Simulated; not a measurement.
# H6N2SSi: a spread of methods and bases, part 2 of 2

Gaussian basis; the settings change from run to run.

### 9 PBE-QIDH/def2-SVP

Options: charge +1, multiplicity 2.

Input file in.yaml:

```yaml
crystal:
  periodic: [false, false, false]
  atoms:
    - {symbol: N, position_ang: [-1.389225, 0.684836, -0.100346]}
    - {symbol: Si, position_ang: [0.192848, 0.121849, 0.207241]}
    - {symbol: N, position_ang: [0.087520, -1.576487, 0.286707]}
    - {symbol: S, position_ang: [1.732806, 0.404848, -1.267389]}
    - {symbol: H, position_ang: [-1.890326, 0.373164, -0.917522]}
    - {symbol: H, position_ang: [-1.632188, 1.632084, 0.140224]}
    - {symbol: H, position_ang: [0.626063, 0.890053, 1.406151]}
    - {symbol: H, position_ang: [0.909433, -2.154422, 0.245016]}
    - {symbol: H, position_ang: [-0.674603, -2.017720, 0.773932]}
    - {symbol: H, position_ang: [2.120771, 1.590496, -0.771213]}
basis:
  gaussian: {orbitals: def2-SVP}
total_charge: 1
magnetization: {spin_polarized: true, initial_magnetization: 1}
hamiltonian: {xc: {name: PBE-QIDH}}
output: {forces: true}
```

Run with:

```
$ dft run in.yaml --threads 2 --pin off --events-out ev --progress --plain --max-ram 4352MiB
```

Standard output, shortened:

```text
Functional definition: PBE-QIDH
  name "PBE-QIDH"
  cite "Brémond, Sancho-García, Pérez-Jiménez & Adamo, J. Chem. Phys. 141, 031101 (2014) doi:10.1063/1.4890314"
  cite "Perdew, Burke & Ernzerhof, Phys. Rev. Lett. 77, 3865 (1996) doi:10.1103/PhysRevLett.77.3865"
[...]
926 factors; integrals over basis functions are off by at most 1.2e-3 eV
[...]
mean field -21752.94637815 eV, -799.4060347202 hartree, gradient 9.0e-6 eV, S^2 0.762616; 4 other end points of the search recorded, 0 dependent functions left out
12 core orbitals not correlated: weight in the atoms' cores, before any rotation towards them, 1.000 or more for the frozen orbitals, at most 0.000 for the correlated occupied ones
reference -21752.94638759 eV, -799.4060350674 hartree; 13, 12 occupied and 69, 70 virtual orbitals, 926 factors
second order -17.04396270 eV of doubles, -0.00000000 eV of singles
[...]
Atom 0 at    -1.389225     0.684836    -0.100346 Å, force     0.661147     0.267595    -0.791123 eV/Å
Atom 1 at     0.192848     0.121849     0.207241 Å, force    -1.194302    -1.464425     2.757460 eV/Å
Atom 2 at     0.087520    -1.576487     0.286707 Å, force     0.453345     0.921252    -0.529984 eV/Å
Atom 3 at     1.732806     0.404848    -1.267389 Å, force     0.389774     0.204415    -0.984833 eV/Å
Atom 4 at    -1.890326     0.373164    -0.917522 Å, force    -0.372041    -0.203757    -0.226531 eV/Å
Atom 5 at    -1.632188     1.632084     0.140224 Å, force    -0.203640     0.389207     0.151903 eV/Å
Atom 6 at     0.626063     0.890053     1.406151 Å, force     0.192591     0.075636    -0.495520 eV/Å
Atom 7 at     0.909433    -2.154422     0.245016 Å, force     0.113518    -0.330578     0.011062 eV/Å
Atom 8 at    -0.674603    -2.017720     0.773932 Å, force    -0.207731    -0.112944     0.122496 eV/Å
Atom 9 at     2.120771     1.590496    -0.771213 Å, force     0.167339     0.253598    -0.014930 eV/Å
Dipole moment:     0.106149     0.385145    -0.136402 e Å
```

Run time: 18 s. Hardware: 2 threads of Arm Neoverse V1, shared host.

Largest force 3.343 eV/Å, ⟨S²⟩ 0.763.

### 10 SVWN5/cc-pVDZ

Set apart from the defaults: charge +1, multiplicity 2, high accuracy.

Edit in.yaml of step 9 so:

```diff
@@ -14,6 +14,7 @@
 basis:
-  gaussian: {orbitals: def2-SVP}
+  gaussian: {orbitals: cc-pVDZ}
 total_charge: 1
 magnetization: {spin_polarized: true, initial_magnetization: 1}
-hamiltonian: {xc: {name: PBE-QIDH}}
+hamiltonian: {xc: {name: SVWN5}}
+accuracy: high
 output: {forces: true}
```

Launched as before.

Standard output, shortened:

```text
Functional definition: SVWN5
  name "SVWN5"
  cite "Dirac, Proc. Camb. Phil. Soc. 26, 376 (1930) doi:10.1017/S0305004100016108"
  cite "Slater, Phys. Rev. 81, 385 (1951) doi:10.1103/PhysRev.81.385"
  cite "Vosko, Wilk & Nusair, Can. J. Phys. 58, 1200 (1980) doi:10.1139/p80-159"
[...]
2239 factors; integrals over basis functions are off by at most 3.8e-9 eV
[...]
mean field -21690.30712718 eV, -797.1040847058 hartree, gradient 2.1e-8 eV, S^2 0.751701; 8 other end points of the search recorded, 0 dependent functions left out
[...]
reference -21690.30713064 eV, -797.1040848327 hartree; 25, 24 occupied and 69, 70 virtual orbitals, 2239 factors
Total energy: -21690.30713064 eV, -797.1040848327 hartree
Atom 0 at    -1.389225     0.684836    -0.100346 Å, force     0.477917    -0.171597    -0.456290 eV/Å
Atom 1 at     0.192848     0.121849     0.207241 Å, force     0.468599     0.218154     1.015660 eV/Å
Atom 2 at     0.087520    -1.576487     0.286707 Å, force     0.000057     0.438548    -0.245283 eV/Å
Atom 3 at     1.732806     0.404848    -1.267389 Å, force    -0.136381    -0.664444    -0.857429 eV/Å
Atom 4 at    -1.890326     0.373164    -0.917522 Å, force    -0.752831    -0.415093    -0.795203 eV/Å
Atom 5 at    -1.632188     1.632084     0.140224 Å, force    -0.394523     1.008442     0.412452 eV/Å
Atom 6 at     0.626063     0.890053     1.406151 Å, force     0.067524     0.095251     0.308865 eV/Å
Atom 7 at     0.909433    -2.154422     0.245016 Å, force     0.836048    -0.775982    -0.318273 eV/Å
Atom 8 at    -0.674603    -2.017720     0.773932 Å, force    -0.808764    -0.520404     0.606727 eV/Å
Atom 9 at     2.120771     1.590496    -0.771213 Å, force     0.242354     0.787125     0.328772 eV/Å
Dipole moment:    -0.293309     0.053459     0.172165 e Å
```

Run time: 13 s. Hardware: 2 threads of Arm Neoverse V1, shared host.

Largest force 1.184 eV/Å, ⟨S²⟩ 0.752.

### 11 The runs in one table

| level | charge | multiplicity | geometry | functions | energy (eV) | time |
| --- | --- | --- | --- | --- | --- | --- |
| wPBEh/def2-TZVPP | 1 | 2 | relaxed | 230 | -21777.041 | 75 s |
| PBE0/STO-3G | 0 | 1 | relaxed | 34 | -21530.750 | 0.9 s |
| B97M-V/aug-pcseg-2 | 0 | 1 | shaken | 330 | -21785.267 | 35 s |
| wB97X-V/def2-TZVP | -1 | 2 | scaled | 172 | -21788.718 | 75 s |
| PBE0-DH/cc-pVDZ | 0 | 1 | relaxed | 94 | -21823.472 | 4.9 s |
| wB97X/ANO-RCC-VTZP | 0 | 1 | relaxed | 212 | -21842.951 | 34 s |
| r2SCAN0/def2-mTZVPP | 0 | 1 | shaken | 132 | -21782.933 | 6 s |
| PBE-QIDH/def2-SVP | 1 | 2 | relaxed | 94 | -21758.628 | 18 s |
| SVWN5/cc-pVDZ | 1 | 2 | relaxed | 94 | -21690.307 | 13 s |

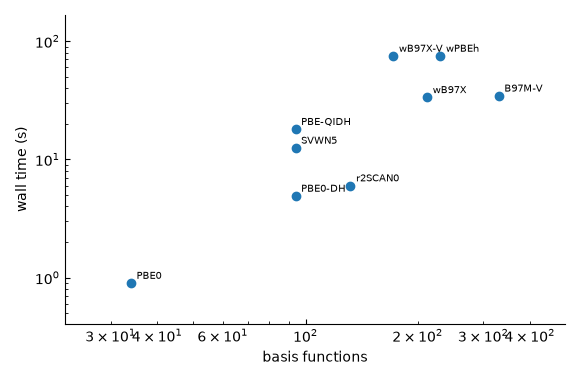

Wall time against the number of basis functions (shared host).

### 12 What came out

This closing draws on all 2 parts.

| quantity | value |
| --- | --- |
| runs | 9 |
| quickest | PBE0/STO-3G, 0.9 s |
| slowest | wPBEh/def2-TZVPP, 75 s |
| spread of total energies, same state and geometry | 312.2 eV |
| dipole, same state and geometry | 1.32 to 1.75 D |

In words: Run time spans a factor of 83, from PBE0/STO-3G to wPBEh/def2-TZVPP. The jobs differ in tasks and options as well as level. Total energies at one charge and spin differ by 312 eV between levels, so only differences within one level mean anything. Some of these runs are scalar-relativistic and others not, which shifts the totals of all-electron atoms past neon by eV; core potentials, where a basis has them, take the core out of the total altogether. At the PBE0-D4/def2-TZVP geometry and in the same state, runs without warnings or point charges leave forces up to 1.41 eV/Å (PBE0/STO-3G), against 34.4 eV/Å where the atoms were moved. At that geometry and state the dipole changes by 33 % between the lowest and highest value.
